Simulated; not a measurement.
F2: geometry relaxation

F2, computed with RKS PBE0-D4/def2-TZVP.

Figures and captions count atoms from 1; the log counts them from 0 in places.

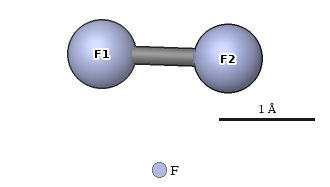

Figure 1. The starting structure (ball-and-stick view, seen at a tilt; atoms are numbered from 1 in the order of the input).

Input file:
```yaml
crystal:
  periodic: [false, false, false]
  atoms:
    - {symbol: F, position_ang: [0.529037, 0.276124, -2.461730]}
    - {symbol: F, position_ang: [-0.701064, -0.261905, -2.762238]}
basis:
  gaussian: {orbitals: def2-TZVP}
hamiltonian: {xc: pbe0, dispersion: d4}
relax: {f_tol: 0.005, max_steps: 200}
```

Hardware: 4 threads of Arm Neoverse N1, 15 GiB of memory available, shared host.

Command:
```bash
dft run in.yaml --threads 4 --pin off --events-out ev --progress --plain --max-ram 9574MiB
```

The program's output:
```
Functional definition: PBE0
  name "PBE0"
  cite "Adamo & Barone, J. Chem. Phys. 110, 6158 (1999) doi:10.1063/1.478522"
  cite "Perdew, Burke & Ernzerhof, Phys. Rev. Lett. 77, 3865 (1996) doi:10.1103/PhysRevLett.77.3865"
  parent pbe
  parameter a = 0.25
  parameter kappa = 0.804
  parameter beta = 0.06672455060314922
  exchange = (1 - a)*pbe_x(kappa = kappa, mu = beta*pi^2/3) + a*exact_x
  correlation = pbe_c(beta = beta)
312 factors; their error is unknown
mean field evaluation 1: about -5425.8867 eV, gradient 1.6e1 eV
mean field evaluation 2: about -5426.0944 eV, gradient 7.3e0 eV
mean field evaluation 4: about -5426.1515 eV, gradient 1.3e-1 eV
mean field evaluation 8: about -5426.1824 eV, gradient 1.9e-2 eV
mean field evaluation 16: about -5426.1824 eV, gradient 1.1e-5 eV
mean field -5426.18238611 eV, -199.4085246911 hartree, gradient 1.1e-5 eV, S^2 0.000000; 0 other end points of the search recorded, 0 dependent functions left out
the calculation of the forces begins
reference -5426.18239342 eV, -199.4085249595 hartree; 9, 9 occupied and 53, 53 virtual orbitals, 312 factors
relax step   1: F+E_penalty+E_count = -5426.18655153 eV  Δ(F+E_penalty+E_count) = +0.000e0 eV  max|allowed force component| = 7.139e-3 eV/Å  Δτ_max = 0.0000 Å  (25 SCF iters, accepted)
these checks for a lower state are left out or cut short: starts, cluster_reference, orbital_swaps, neighbouring_geometries, increment
312 factors; their error is unknown
mean field -5426.18238676 eV, -199.4085247150 hartree, gradient 2.0e-5 eV, S^2 0.000000; 0 other end points of the search recorded, 0 dependent functions left out
the calculation of the forces begins
reference -5426.18239407 eV, -199.4085249834 hartree; 9, 9 occupied and 53, 53 virtual orbitals, 312 factors
relax step   2: F+E_penalty+E_count = -5426.18655218 eV  Δ(F+E_penalty+E_count) = -6.556e-7 eV  max|allowed force component| = 2.576e-3 eV/Å  Δτ_max = 0.0001 Å  (28 SCF iters, accepted)
312 factors; their error is unknown
mean field evaluation 32: about -5425.8866 eV, gradient 1.6e1 eV
mean field -5426.18238676 eV, -199.4085247150 hartree, gradient 2.0e-5 eV, S^2 0.000000; 1 other end points of the search recorded, 0 dependent functions left out
the calculation of the forces begins
reference -5426.18239407 eV, -199.4085249834 hartree; 9, 9 occupied and 53, 53 virtual orbitals, 312 factors
Total energy: -5426.18655949 eV, -199.4086780599 hartree
Atom 0 at     0.528983     0.276100    -2.461743 Å, force    -0.002576    -0.001127    -0.000629 eV/Å
Atom 1 at    -0.701010    -0.261881    -2.762225 Å, force     0.002576     0.001127     0.000629 eV/Å
Dipole moment:     0.000000    -0.000000    -0.000000 e Å
```

Trajectory as extended XYZ (Å, eV, eV/Å), 2 frames, from step=1 to step=2:
```
2
Properties=species:S:1:pos:R:3:forces:R:3 step=1 energy=-5426.18655
F     0.5290    0.2761   -2.4617   -0.0071  -0.0031  -0.0017
F    -0.7011   -0.2619   -2.7622    0.0071   0.0031   0.0017
2
Properties=species:S:1:pos:R:3:forces:R:3 step=2 energy=-5426.18655
F     0.5290    0.2761   -2.4617   -0.0026  -0.0011  -0.0006
F    -0.7010   -0.2619   -2.7622    0.0026   0.0011   0.0006
```

Results in brief:

| quantity | value |
| --- | --- |
| outcome | converged |
| total energy | −5426.1866 eV |
| mean-field energy | −5426.1824 eV |
| dispersion energy | −0.0042 eV |
| SCF solution under orbital rotations | stable |
| largest force (length of the vector) at the end | 0.003 eV/Å |
| dipole moment | 0.00 D |
| wall time | 0.9 s (CPU time 2.6 s) |
| peak memory | 0.42 GiB |
